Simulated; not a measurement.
## Geometry relaxation of GeSi₈O₁₆ (part 3 of 3)

Continued. System: GeSi₈O₁₆ (defect cell, 25 atoms in the cell). Method: DFT PBE-D3(BJ), scalar-relativistic, plane waves, PAW, PAW set soft_1, no spin polarisation; cutoff 420 eV, 2×2×2 k-mesh, Fermi–Dirac smearing of 0.05 eV. The structure derives from an entry of the Crystallography Open Database. It belongs to a series of runs on one base structure; here: end point B relaxed.

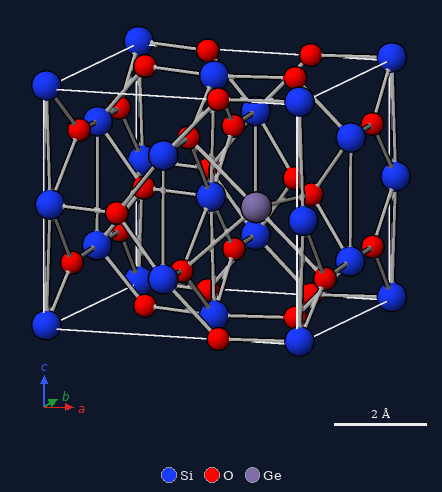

**Figure 1.** The geometry at step 14 of the log (ball-and-stick view of the cell of the calculation, seen slightly off an axis).

## Trajectory as extended XYZ, continued
```
25
Lattice="-4.1738 -4.1738 0.0000 4.1738 -4.1738 0.0000 0.0000 0.0000 5.3326" Properties=species:S:1:pos:R:3:forces:R:3 step=4 energy=-18471.47655
Si   -0.0155   -4.0808    0.0278    0.0300   0.1537  -0.3737
Si    2.1311   -2.2420    1.2800   -0.4122  -0.4477  -0.2756
O     1.4242   -3.0495   -0.0206    0.5261   0.3108   0.0415
O     0.7832   -1.0172    1.2272    0.1327   0.2797   0.8287
O    -1.2013   -5.4974    0.0687   -0.1197   0.2181  -1.4645
O     3.3773   -3.5138    1.3314    0.7153   0.1206   0.1238
Si    0.0069   -4.0056    2.6355    2.6850   0.4476  -0.4044
Si    2.2139   -2.2224    4.0293   -0.3712  -2.0923   0.5154
O     1.3223   -2.9171    2.6834   -0.6628  -0.2919   0.2080
O     0.6142   -1.1568    4.2532    0.6677  -0.5108  -0.4066
O    -1.1090   -5.8030    2.4859    0.2409  -1.1340   1.0981
O     3.4755   -3.4392    3.9960   -0.4704   0.6722   0.0120
Si   -0.0061   -0.0880    0.0306   -0.0046  -0.0006  -0.0639
Si   -2.1345   -1.9423    1.3062    0.1197   0.1458  -0.3819
O    -2.9494   -2.8704    0.0251   -0.2870  -0.0853  -0.4160
O     0.8240   -4.8282    1.3200   -1.0700  -0.1366   0.4451
O    -1.4516   -1.1079    0.0094   -0.4410   0.0779   0.0114
O    -0.7807   -3.1453    1.2257    0.0044  -0.3797   0.9863
Si    0.0062   -0.1585    2.6554   -1.5988  -0.4640  -0.0671
Si   -2.2000   -1.9304    4.0381    0.3727   1.3340   0.5314
O    -3.0054   -2.5555    2.5978   -0.2032  -0.1275   0.5728
O     0.6981   -4.8854    4.0008    0.0412  -0.3478   0.0196
O    -1.3215   -1.2424    2.6887    0.9405   0.7331   0.0004
O    -0.7486   -3.0100    4.2764   -0.1546  -0.0078  -0.4427
Ge   -2.0359   -4.2651    3.1440   -0.6816   1.5308  -1.0954
25
Lattice="-4.1738 -4.1738 0.0000 4.1738 -4.1738 0.0000 0.0000 0.0000 5.3326" Properties=species:S:1:pos:R:3:forces:R:3 step=8 energy=-18472.86472
Si   -0.1172   -4.0635    0.0172    0.1229  -0.0320   0.0864
Si    2.1590   -2.2948    1.3174    0.0549  -0.0811  -0.0847
O     1.4181   -3.1022    0.0316   -0.0622  -0.0203  -0.0181
O     0.7977   -1.1004    1.2295   -0.0047  -0.0526  -0.0608
O    -1.2678   -5.4886    0.0253    0.0301   0.0660  -0.0086
O     3.4981   -3.4506    1.3314    0.0026  -0.0546   0.0282
Si    0.0748   -4.0771    2.6688   -0.0415  -0.0855  -0.0444
Si    2.1477   -2.3004    4.0752    0.0347  -0.0164   0.0571
O     1.3112   -3.0243    2.6907   -0.0285  -0.0085   0.0141
O     0.7582   -1.1406    4.1804   -0.0215  -0.0524   0.0915
O    -1.1970   -5.9173    2.7022   -0.0829  -0.0835   0.0554
O     3.4951   -3.4497    4.0670   -0.0054  -0.0362   0.0032
Si    0.1073   -0.1063    0.0325   -0.1419   0.0575  -0.0384
Si   -2.1452   -1.8849    1.3047   -0.0207   0.0701  -0.0043
O    -2.9156   -2.8582    0.0234   -0.0207  -0.0342  -0.0166
O     0.6816   -4.9023    1.3042    0.0025   0.0036  -0.0182
O    -1.4228   -1.0650    0.0243    0.0142   0.0328  -0.0046
O    -0.7779   -3.0427    1.1993    0.0386   0.0964  -0.1061
Si   -0.0390   -0.1292    2.7089    0.1000   0.0948  -0.0005
Si   -2.1596   -1.8744    4.0699    0.0041  -0.0041  -0.0070
O    -2.9803   -2.4303    2.6776    0.1187   0.0028   0.0305
O     0.6801   -4.8956    4.0592   -0.0218   0.0435  -0.0003
O    -1.3150   -1.1460    2.6912    0.0274  -0.0254   0.0018
O    -0.8140   -3.0633    4.1739   -0.0214   0.0490   0.0166
Ge   -2.0600   -4.1664    2.7102   -0.0769   0.0697   0.0269
25
Lattice="-4.1738 -4.1738 0.0000 4.1738 -4.1738 0.0000 0.0000 0.0000 5.3326" Properties=species:S:1:pos:R:3:forces:R:3 step=11 energy=-18472.87567
Si   -0.1104   -4.0649    0.0080   -0.0141   0.0197  -0.0318
Si    2.1687   -2.2982    1.3232   -0.0117   0.0154  -0.0043
O     1.4197   -3.1053    0.0351    0.0427  -0.0344   0.0471
O     0.8347   -1.0724    1.2416   -0.0505   0.0076   0.0141
O    -1.2623   -5.4893    0.0279   -0.0306  -0.0051   0.0168
O     3.4990   -3.4562    1.3487   -0.0154   0.0172  -0.0083
Si    0.0651   -4.0755    2.6332    0.0589   0.1022  -0.0346
Si    2.1363   -2.2962    4.0848   -0.0311  -0.0104  -0.0031
O     1.3076   -3.0247    2.6908   -0.0326  -0.0329  -0.0032
O     0.7256   -1.1709    4.2046   -0.0229   0.0180   0.0036
O    -1.2036   -5.9149    2.7240    0.0486  -0.0486   0.0277
O     3.4919   -3.4459    4.0819   -0.0047   0.0092  -0.0186
Si    0.1026   -0.1059    0.0432    0.0398  -0.0072  -0.0122
Si   -2.1318   -1.8851    1.2967    0.0203  -0.0371   0.0002
O    -2.9182   -2.8561    0.0214    0.0123  -0.0120  -0.0009
O     0.6855   -4.9076    1.2913   -0.0103  -0.0158   0.0253
O    -1.4256   -1.0624    0.0173   -0.0134   0.0374  -0.0105
O    -0.7368   -3.0104    1.1770    0.0261   0.0053   0.0122
Si   -0.0400   -0.1238    2.7426   -0.0502  -0.0773   0.0253
Si   -2.1685   -1.8730    4.0626   -0.0085   0.0008   0.0097
O    -2.9698   -2.4354    2.6578   -0.0486   0.0347  -0.0272
O     0.6746   -4.8918    4.0394    0.0206  -0.0022  -0.0031
O    -1.3090   -1.1495    2.6918    0.0147   0.0243  -0.0012
O    -0.8483   -3.0918    4.1575    0.0372  -0.0395  -0.0207
Ge   -2.0694   -4.1671    2.7138    0.0233   0.0306  -0.0025
25
Lattice="-4.1738 -4.1738 0.0000 4.1738 -4.1738 0.0000 0.0000 0.0000 5.3326" Properties=species:S:1:pos:R:3:forces:R:3 step=14 energy=-18472.87816
Si   -0.1069   -4.0645    0.0031    0.0059  -0.0037   0.0067
Si    2.1737   -2.2949    1.3278    0.0152  -0.0137  -0.0095
O     1.4262   -3.1076    0.0402    0.0028   0.0230  -0.0035
O     0.8358   -1.0658    1.2494   -0.0076  -0.0061  -0.0027
O    -1.2647   -5.4855    0.0311   -0.0147  -0.0070  -0.0069
O     3.4993   -3.4573    1.3529   -0.0125   0.0131   0.0190
Si    0.0645   -4.0649    2.6203   -0.0096   0.0092  -0.0164
Si    2.1341   -2.2946    4.0888    0.0023  -0.0175   0.0021
O     1.3093   -3.0214    2.6910    0.0172  -0.0092   0.0078
O     0.7142   -1.1799    4.2113   -0.0001  -0.0112  -0.0044
O    -1.1998   -5.9129    2.7333   -0.0057  -0.0133   0.0078
O     3.4918   -3.4463    4.0845   -0.0073   0.0088  -0.0111
Si    0.1013   -0.1064    0.0460   -0.0100   0.0005   0.0099
Si   -2.1295   -1.8890    1.2932   -0.0048   0.0078   0.0075
O    -2.9158   -2.8605    0.0193    0.0077   0.0029  -0.0008
O     0.6845   -4.9092    1.2881    0.0076  -0.0117   0.0154
O    -1.4304   -1.0617    0.0141    0.0012  -0.0194  -0.0015
O    -0.7222   -3.0011    1.1709    0.0060  -0.0003   0.0022
Si   -0.0413   -0.1312    2.7511    0.0187  -0.0064  -0.0031
Si   -2.1748   -1.8736    4.0590   -0.0079   0.0270   0.0038
O    -2.9737   -2.4379    2.6498    0.0038   0.0145  -0.0021
O     0.6745   -4.8889    4.0327    0.0106  -0.0056  -0.0176
O    -1.3110   -1.1527    2.6914   -0.0226   0.0073  -0.0041
O    -0.8516   -3.1001    4.1497   -0.0012   0.0148   0.0083
Ge   -2.0698   -4.1664    2.7168    0.0051  -0.0037  -0.0068
25
Lattice="-4.1738 -4.1738 0.0000 4.1738 -4.1738 0.0000 0.0000 0.0000 5.3326" Properties=species:S:1:pos:R:3:forces:R:3 step=17 energy=-18472.87842
Si   -0.1065   -4.0642    0.0020   -0.0003   0.0028   0.0003
Si    2.1761   -2.2952    1.3278   -0.0035  -0.0015  -0.0012
O     1.4270   -3.1072    0.0404   -0.0018   0.0026   0.0017
O     0.8346   -1.0667    1.2505    0.0019   0.0012  -0.0006
O    -1.2659   -5.4848    0.0304    0.0002  -0.0009   0.0018
O     3.5000   -3.4570    1.3541    0.0001   0.0010   0.0014
Si    0.0639   -4.0618    2.6171    0.0005   0.0003  -0.0028
Si    2.1344   -2.2958    4.0886    0.0076  -0.0049   0.0016
O     1.3122   -3.0230    2.6907   -0.0043  -0.0031   0.0002
O     0.7122   -1.1817    4.2108   -0.0029   0.0012   0.0018
O    -1.1994   -5.9126    2.7345   -0.0029   0.0031  -0.0030
O     3.4924   -3.4467    4.0846   -0.0010   0.0001  -0.0019
Si    0.1005   -0.1071    0.0468    0.0001  -0.0006  -0.0023
Si   -2.1302   -1.8890    1.2939   -0.0056   0.0003  -0.0015
O    -2.9151   -2.8610    0.0198   -0.0009   0.0001  -0.0003
O     0.6837   -4.9101    1.2874   -0.0004   0.0033   0.0020
O    -1.4309   -1.0623    0.0147    0.0013   0.0005  -0.0020
O    -0.7195   -3.0001    1.1713    0.0018  -0.0023  -0.0016
Si   -0.0398   -0.1338    2.7521    0.0016  -0.0039  -0.0012
Si   -2.1769   -1.8717    4.0590    0.0020  -0.0034  -0.0005
O    -2.9743   -2.4380    2.6500    0.0037  -0.0060  -0.0005
O     0.6740   -4.8877    4.0311   -0.0015   0.0006   0.0005
O    -1.3137   -1.1509    2.6911    0.0044   0.0032   0.0017
O    -0.8523   -3.0991    4.1492   -0.0018   0.0007   0.0008
Ge   -2.0690   -4.1666    2.7178    0.0014   0.0055   0.0053
25
Lattice="-4.1738 -4.1738 0.0000 4.1738 -4.1738 0.0000 0.0000 0.0000 5.3326" Properties=species:S:1:pos:R:3:forces:R:3 step=21 energy=-18472.87846
Si   -0.1066   -4.0639    0.0019   -0.0009   0.0006   0.0011
Si    2.1758   -2.2950    1.3279    0.0025   0.0016  -0.0017
O     1.4267   -3.1069    0.0404    0.0013   0.0004   0.0021
O     0.8346   -1.0658    1.2511   -0.0042   0.0000   0.0014
O    -1.2658   -5.4850    0.0302   -0.0015   0.0002   0.0005
O     3.5000   -3.4570    1.3541   -0.0014  -0.0001   0.0014
Si    0.0644   -4.0621    2.6164    0.0071  -0.0015  -0.0044
Si    2.1356   -2.2967    4.0884   -0.0058   0.0018  -0.0011
O     1.3120   -3.0230    2.6907   -0.0038  -0.0025  -0.0005
O     0.7117   -1.1822    4.2108    0.0003   0.0002   0.0010
O    -1.1997   -5.9124    2.7339    0.0038  -0.0013   0.0010
O     3.4926   -3.4472    4.0838    0.0013  -0.0016  -0.0007
Si    0.1002   -0.1070    0.0466    0.0018  -0.0002  -0.0015
Si   -2.1308   -1.8891    1.2935    0.0055  -0.0059   0.0037
O    -2.9157   -2.8605    0.0196   -0.0009  -0.0005  -0.0011
O     0.6839   -4.9100    1.2871   -0.0023  -0.0001  -0.0001
O    -1.4311   -1.0620    0.0148   -0.0005   0.0005  -0.0001
O    -0.7199   -3.0006    1.1713   -0.0012  -0.0003   0.0004
Si   -0.0387   -0.1353    2.7513    0.0009   0.0001  -0.0004
Si   -2.1769   -1.8713    4.0590    0.0000   0.0021  -0.0004
O    -2.9740   -2.4384    2.6498   -0.0037   0.0013  -0.0006
O     0.6738   -4.8875    4.0309    0.0008   0.0016  -0.0008
O    -1.3136   -1.1511    2.6909   -0.0011   0.0024  -0.0006
O    -0.8532   -3.0984    4.1503   -0.0011   0.0017   0.0007
Ge   -2.0677   -4.1657    2.7212    0.0031  -0.0005   0.0006
25
Lattice="-4.1738 -4.1738 0.0000 4.1738 -4.1738 0.0000 0.0000 0.0000 5.3326" Properties=species:S:1:pos:R:3:forces:R:3 step=24 energy=-18472.87861
Si   -0.1080   -4.0623   -0.0011   -0.0031  -0.0002   0.0004
Si    2.1758   -2.2911    1.3282    0.0083   0.0102  -0.0058
O     1.4249   -3.1036    0.0410    0.0034  -0.0038   0.0124
O     0.8318   -1.0575    1.2583   -0.0128  -0.0127  -0.0011
O    -1.2680   -5.4838    0.0274    0.0013   0.0028   0.0050
O     3.4986   -3.4564    1.3543    0.0024   0.0066   0.0012
Si    0.0733   -4.0691    2.6056    0.0150  -0.0097  -0.0045
Si    2.1376   -2.3004    4.0865   -0.0162  -0.0061  -0.0014
O     1.3104   -3.0209    2.6888   -0.0014  -0.0075  -0.0030
O     0.7056   -1.1876    4.2113    0.0076   0.0074  -0.0019
O    -1.1986   -5.9134    2.7322    0.0018   0.0032   0.0097
O     3.4923   -3.4506    4.0789    0.0021  -0.0039  -0.0029
Si    0.0969   -0.1059    0.0454    0.0060   0.0067   0.0005
Si   -2.1286   -1.8948    1.2919    0.0031  -0.0113   0.0143
O    -2.9199   -2.8588    0.0184   -0.0059  -0.0031  -0.0041
O     0.6857   -4.9133    1.2803   -0.0067  -0.0046  -0.0046
O    -1.4330   -1.0603    0.0165   -0.0011   0.0054   0.0002
O    -0.7213   -3.0050    1.1710   -0.0053   0.0024  -0.0007
Si   -0.0295   -0.1435    2.7457    0.0128   0.0097   0.0037
Si   -2.1791   -1.8665    4.0594    0.0055  -0.0015  -0.0025
O    -2.9747   -2.4403    2.6477    0.0038  -0.0026   0.0047
O     0.6744   -4.8844    4.0288   -0.0022   0.0027   0.0012
O    -1.3134   -1.1524    2.6893   -0.0129   0.0054  -0.0024
O    -0.8627   -3.0932    4.1589   -0.0080   0.0010  -0.0074
Ge   -2.0527   -4.1589    2.7513    0.0022   0.0037  -0.0108
```

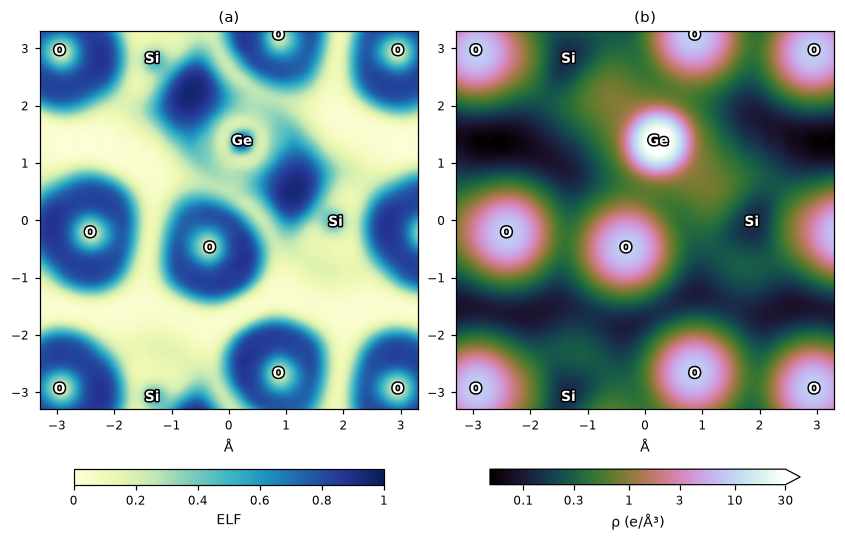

**Figure 2.** (a) electron localisation function; (b) valence pseudo-density on the (001) plane of the calculation cell. Ge–O (1.95 Å): ρ is about 0.68 e/Å³ halfway; the ELF is about 0.30 at the midpoint. Away from the nuclei the density in this plane falls to 0.05 e/Å³ at its lowest. The strong features right at Ge lie inside the PAW spheres (semicore, d or f shells) and say nothing about bonding. In a PAW calculation such maps are meaningful between the atoms, not at the nuclei.

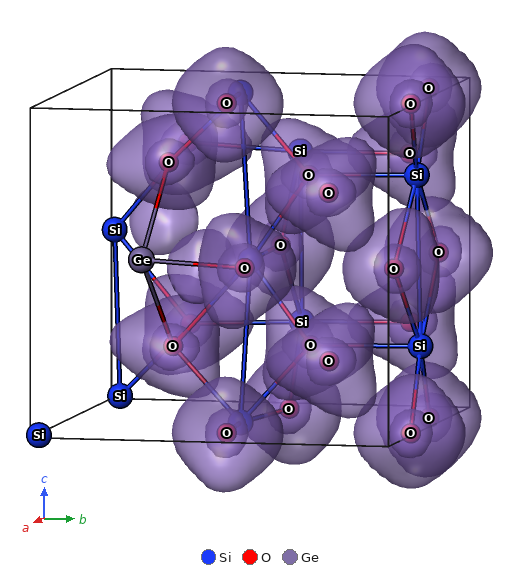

**Figure 3.** Isosurface of the electron localisation function at 0.7 (purple), seen slightly off an axis. Core shells and regions of very low density are left out. Sticks mark near contacts. The outline is the calculation cell. Values along some short contacts: Ge–O (1.95 Å): the ELF is about 0.30 at the midpoint.

## Key numbers

- outcome: converged
- electrons treated: 142
- free energy: −18472.8786 eV
- Fermi energy: 15.993 eV
- final volume: 185.79 Å³
- largest force (length of the vector) at the end: 0.019 eV/Å
- wall time: 2.8 min
- peak memory: 0.48 GiB

## Notes

The k-point mesh may be coarse for a cell of this size, so the results may not be converged.

Hardware: one thread of Arm Neoverse V2. The host was shared with other jobs. The program was a development build.
